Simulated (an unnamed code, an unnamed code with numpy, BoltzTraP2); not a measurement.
# What limits the mobility in NaCoO2

Aim: how strongly do carriers in NaCoO2 couple to the lattice, and what mobility can be expected? The cell was relaxed beforehand at this level; its volume lies 4.0 % under that of the starting entry.

Program: the unnamed code. Level of theory: DFT LDA, scalar-relativistic, plane waves, PAW. Results are calculated unless marked as measured.

Experimental background.

For NaCoO2, rhombohedral layered (solid-state reaction powder, 300 K), “Evidence of a single nonmagnetic Co3+ state in the Na1CoO2 cobaltate” (2005, arxiv:cond-mat/0505668) gives, by powder XRD, Rietveld: lattice constant a (a, hexagonal setting) 2.88826 ± 5e-05 Å [room-temperature value]; lattice constant c (c, hexagonal setting) 15.5989 ± 0.0002 Å [room-temperature value].

“Raman Spectroscopy Study of alpha-, beta-, gamma-NaxCoO2 and gamma-(Ca,Sr)xCoO2” (2006, arxiv:cond-mat/0602489) reports for NaCoO2, alpha, three-layer hexagonal cell, by Raman, 514.5 nm excitation (polycrystalline, solid-state reaction at 500 C, 300 K): Raman mode (Eg, in-plane O vibration) 486.5 cm⁻¹; Raman mode (A1g, out-of-plane O vibration) 586.4 cm⁻¹.

Report form: the programs' logs are mostly left out.

## Step 1: The starting structure

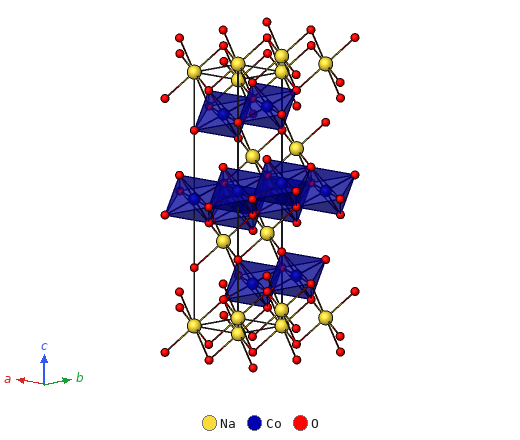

The starting structure, seen from a free direction (sodium yellow, cobalt blue, oxygen red). 1×2×1 cells are drawn. This picture shows the conventional cell, with its axes. Some periodic images of atoms are drawn too.

## Step 2: Tight relaxation

The runs that follow take small differences, which need a base closer to rest than an ordinary relaxation gives.

Contents of input.yaml:

```yaml
crystal:
  lattice:
    - [1.4289570682, 0.8250089106, 5.0216045946]
    - [-1.4289570682, 0.8250089106, 5.0216045946]
    - [0.0, -1.6500173333, 5.0216046748]
  atoms:
    - { symbol: Na, position: [1.0, 0.0, 0.0] }
    - { symbol: Co, position: [0.5, 0.5, 0.5] }
    - { symbol: O, position: [0.2295984171, 0.2295984171, 0.2295984171] }
    - { symbol: O, position: [0.7704015829, 0.7704015829, 0.7704015829] }
kpoints:
  mp_grid: { grid: [12, 12, 12] }
hamiltonian:
  xc: lda
scf:
  occupations: { method: fixed }
output:
  forces: true
  stress: true
  eigenvalues: true
relax:
  adjacent_minimum: "off"
  f_tol: 0.001
  max_steps: 60
  cell: { stress_tol: 0.01 }
```

Started as:

```
$ dft run input.yaml --threads 2 --pin off --max-ram 5120MiB --backend cpu --events-out ev --progress --plain --runs-dir out
```

Run time: 5.1 s. Hardware: 2 threads of AMD EPYC 9R45, shared host; peak memory 0.5 GiB; 10 s of CPU time.

This run has no spin polarisation, although Co can carry a moment.

Little changed from the start: no atom moved by 0.005 Å and no cell edge by 0.1 %.

Numbers from this step:

* free energy: -7640.5278 eV
* pressure: -0.001083 GPa
* energy per atom: -1910.1320 eV
* volume per atom: 8.880 Å³
* VBM k: 0.3333, 0.3333, -0.5
* CBM k: 0.25, 0.25, -0.5
* gap on the ground-state mesh: 0.8431 eV
* direct gap on the ground-state mesh: 0.9216 eV

## Step 3: Effective masses

The curvature is taken from levels at small steps around each extremum, in 13 directions and at two step lengths.

Contents of input.yaml:

```yaml
crystal:
  lattice:
    - [1.4288297105, 0.8249353807, 5.022300381]
    - [-1.4288297105, 0.8249353807, 5.022300381]
    - [0.0, -1.6498702733, 5.0223004612]
  atoms:
    - { symbol: Na, position: [1.0, 0.0, 0.0] }
    - { symbol: Co, position: [0.5, 0.5, 0.5] }
    - { symbol: O, position: [0.2296013451, 0.2296013451, 0.2296013451] }
    - { symbol: O, position: [0.7703986549, 0.7703986549, 0.7703986549] }
kpoints:
  mp_grid: { grid: [12, 12, 12] }
hamiltonian:
  xc: lda
scf:
  occupations: { method: gaussian, width: 0.01 }
  n_extra_bands: 10
output:
  eigenvalues: true
  eigenstates:
    kpoints:
      - [0.233628238, 0.233628238, -0.497549736]
      - [0.235447481, 0.231808996, -0.497549736]
      - [0.234678578, 0.234678578, -0.499650416]
      - [0.24002283, 0.24002283, -0.491155145]
      - [0.23565734, 0.233084542, -0.499035141]
      - [0.234171934, 0.231599137, -0.496064331]
      - [0.239436296, 0.236863498, -0.493028077]
      - [0.230392978, 0.22782018, -0.502071395]
      [... 151 more points cut here ...]
checkpoint:
  read: start.run
  write: ck
  compress: false
  write_wavefunctions: false
  write_every: 100000
```

Wall time 1.9 s (2 threads); peak memory 0.47 GiB.

This step gave:

```
gap                             : 0.8265 eV
least direct gap at the extrema : 0.9418 eV
```

Principal masses from central differences at 0.008 and 0.03 1/Å; none where several bands meet, where no mass tensor could be fitted or where the gap at the point is too small for a parabola. Band extrema:

| band | point | k1 | k2 | k3 | valleys in the zone | degeneracy | E - E_VBM (eV) | direct gap there (eV) | m1 (m_e) | m2 (m_e) | m3 (m_e) | DOS mass of one valley (m_e) | conductivity mass (m_e) | non-parabolicity (1/eV) |
| --- | --- | --- | --- | --- | --- | --- | --- | --- | --- | --- | --- | --- | --- | --- |
| conduction | (0.23,0.23,0.5) | 0.2336 | 0.2336 | -0.4975 | 6 | 1 | 0.8265 | 0.9418 | 0.667 | 1.36 | 1.71 | 1.16 | 1.06 | - |
| valence | (0.38,0.38,0.54) | 0.3845 | 0.3845 | -0.4597 | 6 | 1 | 0 | 1.298 | 2.14 | 5.3 | 10.6 | 4.93 | 4 | - |
| valence | Γ-S_0 0.73 | 0 | 0.2499 | -0.25 | 6 | 1 | -0.2199 | 1.461 | 1.89 | 3.42 | 7.41 | 3.64 | 3.14 | - |

The refined gap is 0.827 eV, 17 meV under the value on the ground-state mesh, which misses an extremum.

## Step 4: Deformation potentials

Levels of different cells share no zero. Differences between bands need none; single edges are taken against a deep semicore band.

This step: DFT LDA, scalar-relativistic, plane waves, PAW (unnamed code with numpy post-processing).

This step gave:

- modulus for uniform scaling (Voigt): 172.9 GPa
- conduction volume potential: -2.789 eV, from the deepest semicore band
- valence volume potential: -0.734 eV, from the deepest semicore band
- longitudinal constants: 368.2, 368.2, 244.6 GPa, along x, y and z of the run's Cartesian frame, ions relaxed
- effective acoustic potentials: 2.87, 0.87 eV, electrons and holes, as the scattering model takes them: the volume part, with a shear part where a uniaxial potential or b and d were obtained; below cubic symmetry the r.m.s. over the strain directions that were run, each counted once
- bulk modulus: 165.6 GPa
- volume deformation potential of the gap: -2.055 eV, dE_gap/dlnV
- pressure coefficient of the gap: 11.2 meV/GPa

Central differences at +-0.005; hydro per unit volume strain; mean over a degenerate set; potential at the nuclei: smooth potential under a Gaussian of 0.2 Å, mean over atoms; neither reference gives absolute potentials. Deformation, by row:

| strain | band | point | kx (Å⁻¹) | ky (Å⁻¹) | kz (Å⁻¹) | dE/d(strain), from the electrostatic potential at the nuclei (eV) | the same from the deepest semicore band (eV) | lowest branch less the mean (eV) | highest branch less the mean (eV) |
| --- | --- | --- | --- | --- | --- | --- | --- | --- | --- |
| hydro | conduction | (0.23,0.23,0.5) | 0 | 0.683 | -0.404 | - | -2.789 | - | - |
| hydro | valence | (0.38,0.38,0.54) | 0 | 0.396 | -0.546 | - | -0.734 | - | - |
| xx | conduction | (0.23,0.23,0.5) | 0 | 0.683 | -0.404 | - | -1.028 | - | - |
| xx | conduction | (0.23,0.23,0.5) | 0.591 | -0.341 | -0.404 | - | -4.058 | - | - |
| xx | valence | (0.38,0.38,0.54) | 0 | 0.396 | -0.546 | - | -0.409 | - | - |
| xx | valence | (0.38,0.38,0.54) | 0.343 | -0.198 | -0.546 | - | -0.619 | - | - |
| zz | conduction | (0.23,0.23,0.5) | 0 | 0.683 | -0.404 | - | -2.26 | - | - |
| zz | valence | (0.38,0.38,0.54) | 0 | 0.396 | -0.546 | - | -1.093 | - | - |

One per cent more volume, by uniform scaling, moves the gap of 0.83 eV by -21 meV.

## Step 5: Zone-centre phonons and dielectric response

Polar scattering is set by the two dielectric constants and the longitudinal optical modes, which linear response at the zone centre gives.

This step: DFT LDA, scalar-relativistic, plane waves, PAW (unnamed code).

input.yaml, the sections that differ from step 3:

```yaml
scf:
  occupations: { method: fixed }
output:
  eigenvalues: true
phonons:
  method: dfpt
  dielectric: true
  rigid_motions: translations
# crystal, kpoints, hamiltonian: as in step 3
# checkpoint: removed
```

It took 1.9 min on 2 threads; peak memory 1.8 GiB.

Numbers from this step:

```
VBM k       : 0.3333, -0.5, 0.3333
CBM k       : 0.25, -0.5, 0.25
point group : -3m
```

ε∞:

```
10.30  0.00  0.00
 0.00 10.30  0.00
 0.00  0.00  4.23
```

ε₀ (ions relaxed, fixed cell):

```
13.08  0.00  0.00
 0.00 13.08  0.00
 0.00  0.00  6.42
```

Born charge (rows field, columns displacement) (e), principal values of the symmetric part by kind of site:

| atom | atoms with these values | low | middle | high | mean |
| --- | --- | --- | --- | --- | --- |
| Na1 | 1 | 0.92 | 0.92 | 1.51 | 1.12 |
| Co2 | 1 | 0.74 | 2.53 | 2.53 | 1.94 |
| O3 | 2 | -1.73 | -1.73 | -1.13 | -1.53 |

In full for Co2:

```
2.53 0.00 0.00
0.00 2.53 0.00
0.00 0.00 0.74
```

Transverse modes. Lines of the infrared spectrum (strongest = 100):

| position (cm⁻¹) | label | IR intensity ((D/A)^2/amu), degenerate modes summed, relative |
| --- | --- | --- |
| 210 | Eu | 3.9 |
| 316 | A2u | 11 |
| 489 | Eg | 0.0 |
| 563 | A2u | 16 |
| 565 | Eu | 100 |
| 596 | A1g | 0.0 |

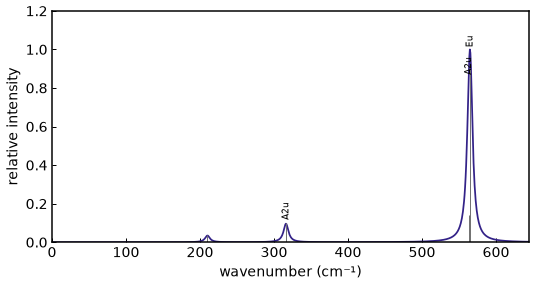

The infrared spectrum, broadened with Lorentzians of width 8 cm⁻¹; bars mark the lines.

No LO-TO term; unit eigenvectors of the mass-weighted matrix. Modes at Γ, with each element's share of the kinetic energy:

| mode | frequency (cm⁻¹) | symmetry | Na % | Co % | O % |
| --- | --- | --- | --- | --- | --- |
| 1 | 0.0 | - | 20 | 52 | 28 |
| 2 | 0.0 | - | 20 | 52 | 28 |
| 3 | 0.0 | - | 20 | 52 | 28 |
| 4 | 210.1 | Eu | 79 | 18 | 3 |
| 5 | 210.1 | Eu | 79 | 18 | 3 |
| 6 | 316.2 | A2u | 80 | 16 | 5 |
| 7 | 488.6 | Eg | 0 | 0 | 100 |
| 8 | 488.6 | Eg | 0 | 0 | 100 |
| 9 | 563.0 | A2u | 0 | 33 | 67 |
| 10 | 565.0 | Eu | 1 | 30 | 69 |
| 11 | 565.0 | Eu | 1 | 30 | 69 |
| 12 | 596.2 | A1g | 0 | 0 | 100 |

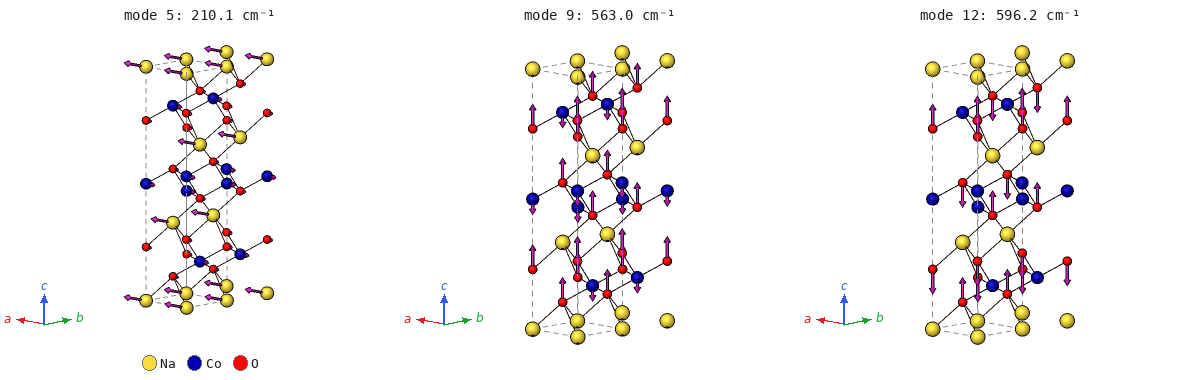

Displacement patterns of modes 5, 9 and 12 at Γ; arrows are exaggerated. Bonds to atoms that aren't drawn are left out. 1×2×1 conventional cells are drawn. Some periodic images of atoms are drawn too.

The ions raise the dielectric constant from 8.28 to 10.9, as means over the axes. At Γ itself the modes leave out the LO-TO term; with it the longitudinal polar modes lie above their transverse partners.

## Step 6: Polaron and mobility models

The masses and dielectric data now enter closed formulas: Feynman's polaron for polar coupling, and, with the potentials and the stiffness, relaxation times for acoustic, polar and impurity scattering.

This step: DFT LDA, scalar-relativistic, plane waves, PAW (unnamed code with numpy post-processing).

Numbers from this step:

```yaml
froehlich_estimate_of_the_gap_shift: -91.3 meV, zero-point, weak-coupling estimate
```

Parabolic valleys; elastic rates added, polar scattering with in-scattering (Rode's ladder). Electrons at 300 K, model:

| n = N_ionised (cm^-3) | mobility (cm²/Vs) | \|S\| (uV/K) | conductivity (S/cm) | power factor (uW/cm K²) |
| --- | --- | --- | --- | --- |
| 1.00e15 | 206 | 1211 | 0.033 | 0.0484 |
| 1.00e16 | 200 | 1014 | 0.32 | 0.33 |
| 1.00e17 | 171 | 823 | 2.74 | 1.85 |
| 1.00e18 | 103 | 640 | 16.6 | 6.79 |
| 1.00e19 | 49.6 | 460 | 79.4 | 16.8 |
| 1.00e20 | 40.2 | 254 | 643 | 41.4 |

Parabolic valleys; elastic rates added, polar scattering with in-scattering (Rode's ladder). Holes at 300 K, model:

| n = N_ionised (cm^-3) | mobility (cm²/Vs) | \|S\| (uV/K) | conductivity (S/cm) | power factor (uW/cm K²) |
| --- | --- | --- | --- | --- |
| 1.00e15 | 28.9 | 1399 | 0.00463 | 0.00906 |
| 1.00e16 | 28.6 | 1201 | 0.0459 | 0.0662 |
| 1.00e17 | 26.9 | 1005 | 0.432 | 0.436 |
| 1.00e18 | 20.5 | 817 | 3.28 | 2.19 |
| 1.00e19 | 10.4 | 637 | 16.7 | 6.75 |
| 1.00e20 | 5.5 | 449 | 88.1 | 17.8 |

Isotropic Froehlich model, one effective LO mode; binding, v, w, mass and radius near 0 K, while the mobility takes v and w at 300 K. Polarons, by row:

| carrier | Froehlich alpha | alpha hw (meV) | Feynman binding energy (meV) | v | w | model mass v²/w² (band masses) | radius (Å) | Hellwarth mobility at 300 K (cm²/Vs) |
| --- | --- | --- | --- | --- | --- | --- | --- | --- |
| electron | 0.437 | 29.8 | 30.1 | 2.99 | 2.89 | 1.07 | 26.9 | 99.8 |
| hole | 0.901 | 61.5 | 62.5 | 3.05 | 2.83 | 1.16 | 9 | 11.7 |

300 K, model. Table of mobility by carriers; values in cm²/Vs:

| carriers (cm^-3) | electron, mobility | hole, mobility |
| --- | --- | --- |
| 1.0e15 | 206 | 28.9 |
| 1.0e16 | 200 | 28.6 |
| 1.0e17 | 171 | 26.9 |
| 1.0e18 | 103 | 20.5 |
| 1.0e19 | 49.6 | 10.4 |
| 1.0e20 | 40.2 | 5.5 |

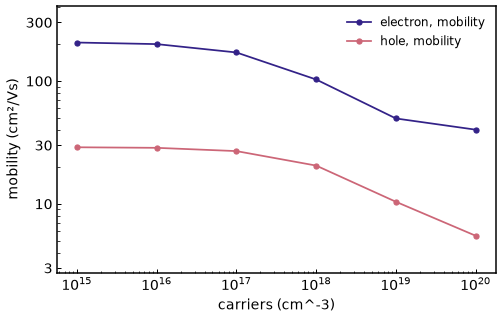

Mobility, plotted against carriers.

Models at n = N_ionised = 1e16 cm^-3; no intervalley or optical deformation scattering. The electron mobility by temperature; values in cm²/Vs:

| temperature (K) | Hellwarth polaron | acoustic | polar optical | impurity | total |
| --- | --- | --- | --- | --- | --- |
| 100 | 8060 | 9520 | 58800 | 6050 | 2610 |
| 150 | 825 | 5180 | 4200 | 9880 | 1500 |
| 200 | 280 | 3370 | 1060 | 14100 | 673 |
| 300 | 99.8 | 1830 | 239 | 23500 | 200 |
| 400 | 60.6 | 1190 | 108 | 33900 | 96.4 |
| 500 | 45 | 851 | 66.6 | 45200 | 60.9 |
| 700 | 31.6 | 514 | 39.1 | 70100 | 36 |

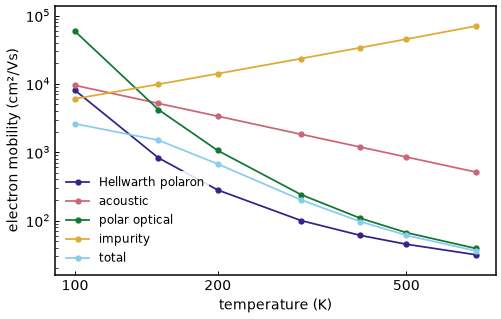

Electron mobility, plotted against temperature.

Models at n = N_ionised = 1e16 cm^-3; no intervalley or optical deformation scattering. The hole mobility by temperature; values in cm²/Vs:

| temperature (K) | Hellwarth polaron | acoustic | polar optical | impurity | total |
| --- | --- | --- | --- | --- | --- |
| 100 | 945 | 3130 | 7560 | 2700 | 916 |
| 150 | 96.5 | 1710 | 540 | 4510 | 330 |
| 200 | 32.7 | 1110 | 136 | 6510 | 113 |
| 300 | 11.7 | 603 | 30.7 | 11000 | 28.6 |
| 400 | 7.1 | 392 | 13.9 | 16000 | 13.3 |
| 500 | 5.29 | 280 | 8.56 | 21500 | 8.27 |
| 700 | 3.75 | 169 | 5.03 | 33600 | 4.87 |

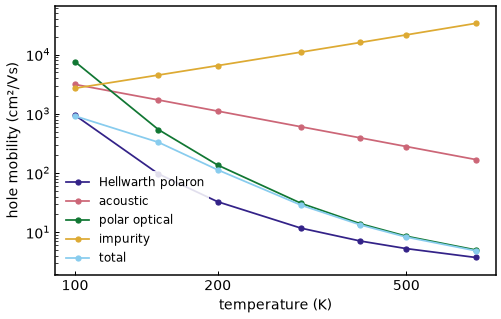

Hole mobility, plotted against temperature.

Formulas: α = (e²/4πε₀ħ)(1/ε∞ − 1/ε₀)√(m/2ħω) with the density-of-states mass of one valley; Feynman's variational v and w at temperature (Ōsaka), with Hellwarth's mobility on the conductivity mass; acoustic rate ∝ D² kT g(E)/C; Brooks–Herring impurities; elastic rates added at each energy, and the polar term solved with its in-scattering on Rode's ladder of energies E ± ħω; hydrogenic level 13.6 eV · m/ε₀² on the conductivity mass. The relaxation-time rows were computed again from the same inputs, since a first pass had left out the in-scattering and read low.

The models took:

| Item | Value |
| --- | --- |
| masses from | DFT LDA, scalar-relativistic, plane waves, PAW  |
| coupling from | DFT LDA, scalar-relativistic, plane waves, PAW  |
| ε∞ | 8.278  |
| ε static | 10.86  |
| LO energy | 68.28 meV, effective (Hellwarth-Biaggio B) |
| longitudinal modulus | 327 GPa |
| potential reference | deepest semicore band  |
| electron DOS mass | 1.16 m_e, one valley and band |
| electron conductivity mass | 1.06 m_e |
| electron valleys or bands | 6  |
| electron deformation potential | 2.87 eV (0.5 at least) |
| hole DOS mass | 4.93 m_e, one valley and band |
| hole conductivity mass | 4 m_e |
| hole valleys or bands | 6  |
| hole deformation potential | 0.87 eV (0.5 at least) |

## Step 7: Summary of results

| Property | Result |
| --- | --- |
| electron polaron | α = 0.437, binding 30.1 meV, Hellwarth mobility (polar modes) 99.8 cm²/Vs at 300 K |
| hole polaron | α = 0.901, binding 62.5 meV, Hellwarth mobility (polar modes) 11.7 cm²/Vs at 300 K |
| electron mobility, model, 300 K, 1e17 cm⁻³ | 171 cm²/Vs |
| hole mobility, model, 300 K, 1e17 cm⁻³ | 26.9 cm²/Vs |
| Fröhlich estimate of the gap shift | -91.3 meV, zero-point, weak-coupling estimate |

In words: The relaxation-time mobilities include in-scattering, computed again from the inputs after a first pass without it. Both carriers couple weakly to the polar modes (α under 1), and a band picture holds. The continuum model cannot tell whether a carrier traps itself on a few atoms, as holes do in many halides and oxides. Two models stand side by side: the polaron model dresses the carrier and counts polar modes alone, while the relaxation-time model keeps the bare mass and adds acoustic and impurity scattering, so their mobilities need not agree. Hellwarth's formula also reads low where kT is well under the phonon energy, by about 3kT/2ħω. For electrons at 300 K and 1e16 cm⁻³ the polar optical scattering limits the model's mobility. For holes at 300 K and 1e16 cm⁻³ the polar optical scattering limits the model's mobility. The masses differ strongly by direction, which one averaged mobility hides. These are closed-form models on parabolic, isotropic bands, good for trends. They leave out intervalley, optical deformation and piezoelectric scattering, so where polar coupling is weak the mobilities can be several times too high, for holes up to ten times. Semilocal functionals usually give gaps that are too small, and light masses that are too light along with them. Heavy hole masses rest on level differences of a few meV, which the changing plane-wave count disturbs at this cutoff; they can be off by a quarter. Below cubic symmetry pressure strains the axes unequally, so the pressure coefficient is built from the potentials along the axes and differs from −a/B.

Computed beside measured:

```
                                   quantity  measured              LDA
                     lattice constant a (Å)   2.88826   2.858 (-1.1 %)
                     lattice constant c (Å)   15.5989  15.067 (-3.4 %)
Raman mode, Eg, in-plane O vibration (cm⁻¹)     486.5     489 (+0.4 %)
   Raman mode, A1g, out-of-plane O … (cm⁻¹)     586.4     596 (+1.7 %)
```

Measured values from arxiv:cond-mat/0505668 (2005) and arxiv:cond-mat/0602489 (2006).

**Verdict.** The lattice constant a is off by -1.1 %. The lattice constant c is off by -3.4 %. The Raman mode is off by +0.4 %. The Raman mode is off by +1.7 %. The magnetic state of these runs (no moments) need not be that of the sample, so the match is not graded. Zero-point motion and thermal expansion (measured at up to 300 K) are not in the computed lattice constants and Raman mode.

[Launcher and loader lines and one remark on files are left out of these logs.]

[Logs are printed without paths, hosts, clocks, repeated set-up lines and the standing remarks that a program may print on its own settings, such as how far it seeks lower states.]

[Hosts, paths, dates, database ids (printed as entryN), source tags and the programs' standing remarks are cut or masked in the printed files.]
